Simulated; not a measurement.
**Phonon calculation, with input and output: SiC**

The run: phonon calculation of SiC (4 atoms in the cell). Method and program: DFT, LDA, all-electron LAPW, scalar-relativistic; harmonic phonons by finite displacements, no spin polarisation.

The structure derives from an entry of the Crystallography Open Database. It belongs to a series of runs on one base structure; here: volume scaled by 1.020. Figures and captions count atoms from 1; the log counts them from 0 in places.

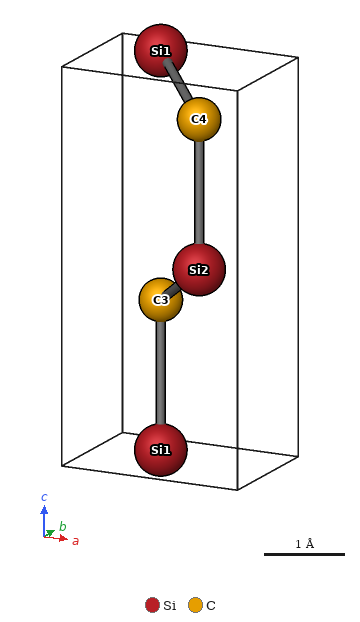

Fig. 1: The structure as given in the input (ball-and-stick view of the cell of the calculation, seen slightly off an axis; atoms are numbered from 1 in the order of the input). Near neighbours in the crystal (not all of them lie inside the picture): Si has 4 C at 1.88 to 1.90 Å; C has 4 Si at 1.88 to 1.90 Å.

**Input**
```yaml
crystal:
  lattice:
    - [3.0766048542, 0.0, 0.0]
    - [-1.5383024271, 2.66441796115, 0.0]
    - [0.0, 0.0, 5.04912171013]
  atoms:
    - { symbol: Si, position: [0.333333333333, 0.666666666667, 0.004563186157] }
    - { symbol: Si, position: [0.666666666667, 0.333333333333, 0.504563186157] }
    - { symbol: C, position: [0.333333333333, 0.666666666667, 0.380436813843] }
    - { symbol: C, position: [0.666666666667, 0.333333333333, 0.880436813843] }
kpoints:
  mp_grid: { grid: [8, 8, 4] }
scf:
  occupations: { method: fixed }
hamiltonian:
  xc: lda
  pseudopotentials: { kind: all_electron, lapw: { basis_error: 0.001 } }
phonons:
  supercell: [1, 1, 1]
```

Launch command:
```bash
dft run input.yaml --threads 1 --pin off --max-ram 3072MiB --backend cpu --events-out ev --progress --plain --runs-dir out
```

**The program's output**
```
LAPW: plane waves up to 9.935 Å⁻¹, error target 1.0e-3 eV per atom; small_component_spin mean_spin; C in spheres of 0.852 Å, 6 of its electrons in bands, Dirac shells []; Si in spheres of 0.975 Å, 12 of its electrons in bands, Dirac shells [] (how accurate: hamiltonian.pseudopotentials.lapw.basis_error, Limitations)
Engine: dft, x86_64-unknown-linux-gnu
Pseudopotentials: kind: all_electron
Pseudopotential: Si, LAPW, valence charge 12, lapw/all_electron/scalar/gaussian/Si, Koelling and Harmon's equation, gaussian nucleus
Pseudopotential: C, LAPW, valence charge 6, lapw/all_electron/scalar/gaussian/C, Koelling and Harmon's equation, gaussian nucleus
Functional definition: SPW92
  exchange = slater_x
  correlation = pw_c
davidson cushion auto → on  (no smearing: the cushion is to keep the highest requested band from converging to the state above it; pin scf.eigensolver.cushion to override)
Crystal: 4 atoms, lattice volume = 41.389 Å³
Basis set: ecut = 376.04158519672205 eV, 699 PW (Γ), exchange–correlation at level 2
Bands: 22, of which v1, the nominal top of the filled ones, is band 18 counted from 1 (17 counted from 0)
Symmetry: 12 space group operations
k-points: 30 of 256 (time reversal used)
Non-local potential: Si, projectors of the file, none
Non-local potential: C, projectors of the file, none
Initial density: superposition of atomic densities (chi_scale 0.1, normalization cell, long waves kept (reshape's long-wave potential 0.00 eV rms))
Initial wavefunctions: plane waves of lowest kinetic energy (no species holds an atomic orbital)
Functional: x = slater, c = lda
iter 1 solved again at ethr=2.90e-2 eV; its pass at ethr=1.00e-1 eV (dr2=1.05e1 eV) is discarded
SCF iter   1: F=—  HF=-17793.403782 eV  |F-HF|=—  |Δ(HF+E_count)|=         —  Δρ=1.46e-1  dr2=1.05e1  ethr=2.90e-2  ⟨swp⟩=2.0  Hψ=4608  notcnv=0
preconditioner: auto → none  [insulator: Δε(μ)=4.860 eV  Ē_g=12.831 eV  n_scr=10 (ndim 8)  ℏωp=23.1 eV  f_vac=0.000  ε∞_Penn≈4.2]
iter 2 solved again at ethr=1.34e-3 eV; its pass at ethr=2.90e-2 eV (dr2=4.82e-1 eV) is discarded
SCF iter   2: F=—  HF=-17789.675963 eV  |F-HF|=—  |Δ(HF+E_count)|=    3.73e0  Δρ=4.16e-2  dr2=4.84e-1  ethr=1.34e-3  ⟨swp⟩=2.1  Hψ=3517  notcnv=0
SCF iter   3: F=—  HF=-17789.400379 eV  |F-HF|=—  |Δ(HF+E_count)|=         —  Δρ=1.69e-2  dr2=7.04e-2  ethr=1.34e-3  ⟨swp⟩=3.1  Hψ=2007  notcnv=0
the basis was enlarged: its passes take 108.2 KiB over the memory plan, 1 of 1 planned eigensolver slots
SCF iter   4: F=—  HF=-17789.377436 eV  |F-HF|=—  |Δ(HF+E_count)|=   2.29e-2  Δρ=9.36e-4  dr2=2.32e-4  ethr=1.96e-4  ⟨swp⟩=2.0  Hψ=1770  notcnv=0
SCF iter   5: F=—  HF=-17789.377392 eV  |F-HF|=—  |Δ(HF+E_count)|=   4.43e-5  Δρ=1.54e-4  dr2=5.36e-6  ethr=6.45e-7  ⟨swp⟩=3.7  Hψ=2142  notcnv=0
SCF iter   6: F=—  HF=-17789.377391 eV  |F-HF|=—  |Δ(HF+E_count)|=   4.86e-7  Δρ=4.67e-5  dr2=4.74e-7  ethr=1.49e-8  ⟨swp⟩=3.0  Hψ=1928  notcnv=0
SCF iter   7: F=-17789.377391 eV  HF=-17789.377391 eV  |F-HF|=2.73e-10  |Δ(HF+E_count)|=   1.59e-7  Δρ=1.58e-6  dr2=6.06e-10  ethr=1.32e-9  ⟨swp⟩=3.0  Hψ=1958  notcnv=0
SCF 1 converged in 7 iterations: F = -17789.377391 eV  dr2 = 6.06e-10
Symmetry: 2 space group operations
k-points: 78 of 256 (time reversal used)
Initial density: handed on by an earlier stage of this run
Initial wavefunctions: plane waves of lowest kinetic energy (no species holds an atomic orbital; no wavefunctions were taken with the density)
iter 1 solved again at ethr=1.04e-6 eV; its pass at ethr=1.00e-1 eV (dr2=3.76e-4 eV) is discarded
SCF iter   1: F=—  HF=-17789.376427 eV  |F-HF|=—  |Δ(HF+E_count)|=         —  Δρ=1.04e-3  dr2=3.65e-4  ethr=1.04e-6  ⟨swp⟩=5.1  Hψ=15197  notcnv=0
preconditioner: auto → none  [insulator: Δε(μ)=2.379 eV  Ē_g=11.803 eV  n_scr=10 (ndim 8)  ℏωp=23.1 eV  f_vac=0.000  ε∞_Penn≈4.8]
SCF iter   2: F=—  HF=-17789.376307 eV  |F-HF|=—  |Δ(HF+E_count)|=   1.20e-4  Δρ=3.86e-4  dr2=5.89e-5  ethr=1.01e-6  ⟨swp⟩=3.0  Hψ=5436  notcnv=0
SCF iter   3: F=—  HF=-17789.376298 eV  |F-HF|=—  |Δ(HF+E_count)|=   9.03e-6  Δρ=2.03e-4  dr2=2.07e-5  ethr=1.64e-7  ⟨swp⟩=3.1  Hψ=5550  notcnv=0
iter 4 solved again at ethr=1.63e-9 eV; its pass at ethr=5.76e-8 eV (dr2=5.86e-7 eV) is discarded
SCF iter   4: F=—  HF=-17789.376293 eV  |F-HF|=—  |Δ(HF+E_count)|=   4.74e-6  Δρ=5.63e-5  dr2=5.86e-7  ethr=1.63e-9  ⟨swp⟩=2.0  Hψ=9124  notcnv=0
SCF iter   5: F=—  HF=-17789.376293 eV  |F-HF|=—  |Δ(HF+E_count)|=   1.09e-7  Δρ=6.96e-6  dr2=1.61e-8  ethr=1.63e-9  ⟨swp⟩=2.9  Hψ=4770  notcnv=0
SCF iter   6: F=—  HF=-17789.376293 eV  |F-HF|=—  |Δ(HF+E_count)|=   1.16e-9  Δρ=2.53e-6  dr2=3.88e-9  ethr=4.47e-11  ⟨swp⟩=3.2  Hψ=5554  notcnv=0
SCF iter   7: F=-17789.376293 eV  HF=-17789.376293 eV  |F-HF|=6.55e-11  |Δ(HF+E_count)|=  8.00e-10  Δρ=6.88e-7  dr2=6.57e-11  ethr=1.08e-11  ⟨swp⟩=3.1  Hψ=5441  notcnv=0
SCF 2 converged in 7 iterations: F = -17789.376293 eV  dr2 = 6.57e-11
iter 1 solved again at ethr=1.03e-6 eV; its pass at ethr=1.00e-1 eV (dr2=3.70e-4 eV) is discarded
SCF iter   1: F=—  HF=-17789.376429 eV  |F-HF|=—  |Δ(HF+E_count)|=         —  Δρ=1.04e-3  dr2=3.64e-4  ethr=1.03e-6  ⟨swp⟩=5.1  Hψ=15205  notcnv=0
preconditioner: auto → none  [insulator: Δε(μ)=2.422 eV  Ē_g=11.804 eV  n_scr=10 (ndim 8)  ℏωp=23.1 eV  f_vac=0.000  ε∞_Penn≈4.8]
SCF iter   2: F=—  HF=-17789.376309 eV  |F-HF|=—  |Δ(HF+E_count)|=   1.20e-4  Δρ=3.87e-4  dr2=5.87e-5  ethr=1.01e-6  ⟨swp⟩=3.0  Hψ=5437  notcnv=0
SCF iter   3: F=—  HF=-17789.376300 eV  |F-HF|=—  |Δ(HF+E_count)|=   9.22e-6  Δρ=2.03e-4  dr2=2.02e-5  ethr=1.63e-7  ⟨swp⟩=3.1  Hψ=5548  notcnv=0
iter 4 solved again at ethr=1.62e-9 eV; its pass at ethr=5.61e-8 eV (dr2=5.84e-7 eV) is discarded
SCF iter   4: F=—  HF=-17789.376295 eV  |F-HF|=—  |Δ(HF+E_count)|=   4.59e-6  Δρ=5.60e-5  dr2=5.84e-7  ethr=1.62e-9  ⟨swp⟩=2.0  Hψ=9134  notcnv=0
SCF iter   5: F=—  HF=-17789.376295 eV  |F-HF|=—  |Δ(HF+E_count)|=   1.05e-7  Δρ=7.60e-6  dr2=2.55e-8  ethr=1.62e-9  ⟨swp⟩=3.0  Hψ=4867  notcnv=0
SCF iter   6: F=—  HF=-17789.376295 eV  |F-HF|=—  |Δ(HF+E_count)|=   2.64e-9  Δρ=2.80e-6  dr2=3.46e-9  ethr=7.09e-11  ⟨swp⟩=3.1  Hψ=5544  notcnv=0
SCF iter   7: F=-17789.376295 eV  HF=-17789.376295 eV  |F-HF|=1.46e-11  |Δ(HF+E_count)|=  6.29e-10  Δρ=8.27e-7  dr2=1.10e-10  ethr=9.62e-12  ⟨swp⟩=3.0  Hψ=5395  notcnv=0
SCF 3 converged in 7 iterations: F = -17789.376295 eV  dr2 = 1.10e-10
iter 1 solved again at ethr=2.75e-6 eV; its pass at ethr=1.00e-1 eV (dr2=9.88e-4 eV) is discarded
SCF iter   1: F=—  HF=-17789.376763 eV  |F-HF|=—  |Δ(HF+E_count)|=         —  Δρ=1.36e-3  dr2=9.81e-4  ethr=2.75e-6  ⟨swp⟩=4.5  Hψ=14797  notcnv=0
preconditioner: auto → none  [insulator: Δε(μ)=2.430 eV  Ē_g=11.804 eV  n_scr=10 (ndim 8)  ℏωp=23.1 eV  f_vac=0.000  ε∞_Penn≈4.8]
SCF iter   2: F=—  HF=-17789.376395 eV  |F-HF|=—  |Δ(HF+E_count)|=   3.68e-4  Δρ=4.45e-4  dr2=1.38e-4  ethr=2.73e-6  ⟨swp⟩=3.1  Hψ=5495  notcnv=0
SCF iter   3: F=—  HF=-17789.376364 eV  |F-HF|=—  |Δ(HF+E_count)|=   3.16e-5  Δρ=2.22e-4  dr2=3.84e-5  ethr=3.83e-7  ⟨swp⟩=3.3  Hψ=5514  notcnv=0
iter 4 solved again at ethr=2.88e-9 eV; its pass at ethr=1.07e-7 eV (dr2=1.04e-6 eV) is discarded
SCF iter   4: F=—  HF=-17789.376353 eV  |F-HF|=—  |Δ(HF+E_count)|=   1.05e-5  Δρ=7.68e-5  dr2=1.04e-6  ethr=2.88e-9  ⟨swp⟩=2.1  Hψ=9065  notcnv=0
SCF iter   5: F=—  HF=-17789.376353 eV  |F-HF|=—  |Δ(HF+E_count)|=   2.05e-8  Δρ=2.49e-5  dr2=3.50e-7  ethr=2.88e-9  ⟨swp⟩=3.0  Hψ=5493  notcnv=0
SCF iter   6: F=—  HF=-17789.376353 eV  |F-HF|=—  |Δ(HF+E_count)|=   1.12e-7  Δρ=3.61e-6  dr2=2.41e-9  ethr=9.71e-10  ⟨swp⟩=3.0  Hψ=5489  notcnv=0
SCF iter   7: F=-17789.376353 eV  HF=-17789.376353 eV  |F-HF|=3.64e-12  |Δ(HF+E_count)|=  6.91e-11  Δρ=4.26e-7  dr2=2.82e-11  ethr=6.70e-12  ⟨swp⟩=3.1  Hψ=4901  notcnv=0
SCF 4 converged in 7 iterations: F = -17789.376353 eV  dr2 = 2.82e-11
iter 1 solved again at ethr=2.71e-6 eV; its pass at ethr=1.00e-1 eV (dr2=9.75e-4 eV) is discarded
SCF iter   1: F=—  HF=-17789.376777 eV  |F-HF|=—  |Δ(HF+E_count)|=         —  Δρ=1.36e-3  dr2=9.70e-4  ethr=2.71e-6  ⟨swp⟩=4.5  Hψ=14805  notcnv=0
preconditioner: auto → none  [insulator: Δε(μ)=2.378 eV  Ē_g=11.803 eV  n_scr=10 (ndim 8)  ℏωp=23.1 eV  f_vac=0.000  ε∞_Penn≈4.8]
SCF iter   2: F=—  HF=-17789.376416 eV  |F-HF|=—  |Δ(HF+E_count)|=   3.61e-4  Δρ=4.46e-4  dr2=1.40e-4  ethr=2.70e-6  ⟨swp⟩=3.1  Hψ=5495  notcnv=0
SCF iter   3: F=—  HF=-17789.376384 eV  |F-HF|=—  |Δ(HF+E_count)|=   3.21e-5  Δρ=2.24e-4  dr2=3.85e-5  ethr=3.88e-7  ⟨swp⟩=3.3  Hψ=5507  notcnv=0
iter 4 solved again at ethr=2.87e-9 eV; its pass at ethr=1.07e-7 eV (dr2=1.03e-6 eV) is discarded
SCF iter   4: F=—  HF=-17789.376374 eV  |F-HF|=—  |Δ(HF+E_count)|=   1.05e-5  Δρ=7.68e-5  dr2=1.03e-6  ethr=2.87e-9  ⟨swp⟩=2.1  Hψ=9068  notcnv=0
SCF iter   5: F=—  HF=-17789.376374 eV  |F-HF|=—  |Δ(HF+E_count)|=   2.25e-8  Δρ=2.47e-5  dr2=3.47e-7  ethr=2.87e-9  ⟨swp⟩=3.0  Hψ=5493  notcnv=0
SCF iter   6: F=—  HF=-17789.376374 eV  |F-HF|=—  |Δ(HF+E_count)|=   1.11e-7  Δρ=3.62e-6  dr2=2.43e-9  ethr=9.65e-10  ⟨swp⟩=3.0  Hψ=5489  notcnv=0
SCF iter   7: F=-17789.376374 eV  HF=-17789.376374 eV  |F-HF|=1.46e-11  |Δ(HF+E_count)|=  9.46e-11  Δρ=4.12e-7  dr2=2.58e-11  ethr=6.74e-12  ⟨swp⟩=3.1  Hψ=4901  notcnv=0
SCF 5 converged in 7 iterations: F = -17789.376374 eV  dr2 = 2.58e-11
SCF converged after 7 iterations
Free energy (F): -17789.377391 eV
Harris-Foulkes:  -17789.377391 eV  (|F-HF|=2.73e-10)
Internal energy: -17789.377391 eV  (E = F + TS)
E sigma→0 (E₀):  -17789.377391 eV
Fermi energy:    10.672212 eV
--- Per-component energies (eV) ---
  E_band       = -2354.918059
  E_kinetic    = 17802.443105
  E_xc         = -1362.026126
  E_electrostatic = -34229.794371  (all electrons and nuclei)
  E_smearing   = -0.000000  (= −TS)
  E_closure    = 0.000000  (closes the sum)
  E_atoms      = -17756.081694  (free atoms, spherical and without spin; not in F)
  Σ components = -17789.377391   (vs F -17789.377391, Δ=0.00e0)
  Basis errors (estimates in eV, not in F): energy 5.2e-4 per atom: plane waves 4.9e-4 (3.0e-4 summed), levels above the bands 0.0e0, relativity 7.6e-9, radial functions 2.8e-5, core shells 8.5e-13; eigenvalues (radial functions only) 1.0e-6; not estimated: angular momenta, meshes, grids; target (lapw.basis_error) 1.0e-3; muffin-tin radii C 0.852 Å, Si 0.975 Å
--- Forces (eV/Å), atoms counted from 1 ---
  atom   1  Si     0.00000000    -0.00000000    -0.00000576
  atom   2  Si     0.00000000     0.00000000    -0.00000576
  atom   3  C     -0.00000000    -0.00000000    -0.00000316
  atom   4  C     -0.00000000     0.00000000    -0.00000316
  max |Σ_I F_I| component: 1.78e-5 eV/Å
--- Band table (eV; the first three rows and the last of 30) ---
  k-point 0: bands = ["-250.1908", "-250.1908", "-121.6680", "-121.6678", "-78.5195", "-78.5178", "-78.5133", "-78.5133", "-78.5130", "-78.5130", "-4.8043", "-1.1921", "1.9622", "9.3561", "9.3561", "10.5617", "10.6722", "10.6722", "15.4228", "16.8807", "17.2292", "17.2292"]
  k-point 1: bands = ["-250.1908", "-250.1908", "-121.6679", "-121.6678", "-78.5192", "-78.5181", "-78.5132", "-78.5132", "-78.5130", "-78.5130", "-4.4990", "-2.2380", "3.4991", "9.0748", "9.5238", "9.5238", "10.4507", "10.4507", "15.6997", "17.3547", "17.3547", "17.6204"]
  k-point 2: bands = ["-250.1908", "-250.1908", "-121.6679", "-121.6679", "-78.5187", "-78.5187", "-78.5131", "-78.5131", "-78.5131", "-78.5131", "-3.6050", "-3.6050", "6.2562", "6.2562", "9.9604", "9.9604", "9.9604", "9.9604", "16.4962", "16.4962", "17.9208", "17.9208"]
  k-point 29: bands = ["-250.1908", "-250.1908", "-121.6678", "-121.6678", "-78.5186", "-78.5186", "-78.5142", "-78.5142", "-78.5138", "-78.5138", "-0.0760", "-0.0760", "2.8479", "2.8479", "5.4148", "5.4148", "8.8777", "8.8777", "15.3989", "15.3989", "16.9416", "16.9416"]
--- Phonons: 4 displaced members + reference (amplitude 0.01 Å, Σ member SCF iterations 28) ---
  symmetry images taken by strict's conditions (phonons.symmetry_images: auto; settled by no image being taken that strict refuses)
  ASR residual: 3.188e-3 → 0.000e0 eV/Å²; symmetrization residual: 2.569e-3 eV/Å²
  largest component of a force at the reference: 5.8e-6 eV/Å
  ASR residual per site (eV/Å²): 1.91e-3 1.91e-3 3.19e-3 3.19e-3
  Γ frequencies (cm⁻¹): 0.00 0.00 0.00 258.44 258.44 587.42 747.78 747.78 753.67 783.33 783.33 821.35
  density of states and harmonic sums: on the 23×23×12 q-mesh, interpolated from the force constants of a 1×1×1 supercell (no non-analytic term)
  largest difference from the sums on the solved wave vectors: F 1.86e-1 eV, S 4.44e-4 and C_V 2.58e-4 eV/K
  zero-point energy: 0.409556 eV/cell   skipped modes (ω ≤ 0): 3   left out of the sums: 3.94e-5 of the cell's modes: C_V's classical limit lies that fraction below 3 k_B per atom; for a crystal, a wire or a layer, F and S can be off by more, and a phonons.interpolated_qmesh denser along its periods is the remedy for the sampling
```

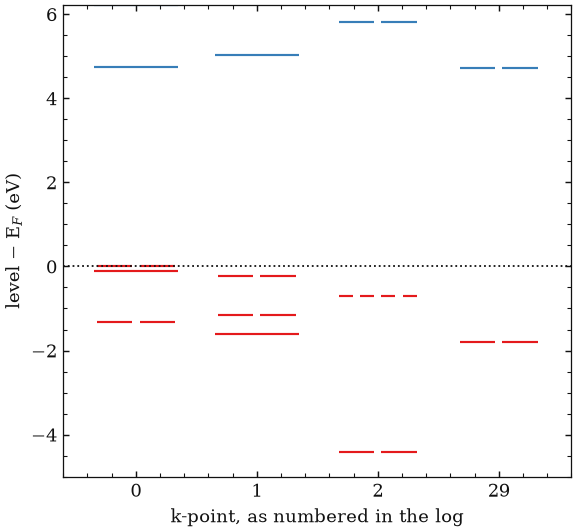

Fig. 2: Kohn–Sham levels near the Fermi level (dotted) at the few k-points that the log prints; levels within 0.02 eV of each other stand side by side. Among these points the highest filled and lowest empty levels are 4.73 eV apart; the gap on the full mesh, 2.42 eV, has an edge at a point that isn't printed.

**Summary**

- outcome: converged
- space group (tolerance 0.01 Å): P6₃mc (186)
- electrons in bands (core shells apart): 36
- free energy: −17789.3774 eV
- Fermi energy: 10.672 eV
- gap on the k-point mesh: 2.42 eV
- largest force (length of the vector): under 0.001 eV/Å
- hardware: 1 thread of Intel Xeon @ 2.90GHz (Ice Lake), 64 GiB of memory available, shared host
- wall time: 2 min
- peak memory: 0.46 GiB
